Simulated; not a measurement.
# How much light does one layer of Al₂Se₃ absorb?

A sheet of Al₂Se₃, a = 3.695 Å in the plane. Its cell was built from a single layer of In₂Se₃, with all In replaced by Al. The run used PBE, from independent transitions between the bands, on a mesh of 12 × 12 × 1 k-points, with Gaussian lines of 0.08 eV full width, widened afterwards by a Gaussian of 0.20 eV. The curve is for a free sheet in a vacuum, with light falling on it at a right angle.

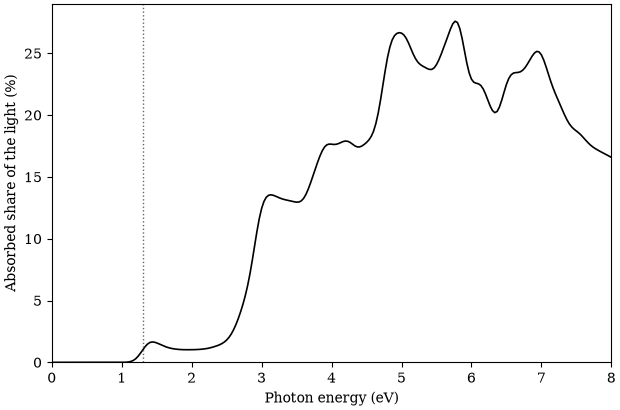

The dotted line marks the smallest vertical gap on the mesh, 1.30 eV. In the range drawn absorption is strongest at 5.8 eV, where the sheet takes up 27.6 % of the light. The first maximum lies at 1.4 eV with 1.6 %. At 2 eV it absorbs 1.0 %.

Weak waves in the curves can still stem from the k-mesh. The attraction between electron and hole, which binds excitons especially strongly in sheets, is left out. Local fields are left out too. The smallest gap of all, 0.76 eV on the mesh, is indirect; the weak absorption that sets in there needs phonons and is missing here. PBE as a rule gives too small a gap, which the missing attraction, strong in sheets, offsets in part. Whether the sheet is stable in this form isn't tested.

Values given without a source come from calculations.

Measured cost: 62 s on 4 threads of AMD EPYC 9R14 (Zen 4), shared host (SCF and optical response, PBE, Al2Se3, 5 atoms, k-mesh 8×8×1, cutoff 420 eV, dense mesh 12×12×1).
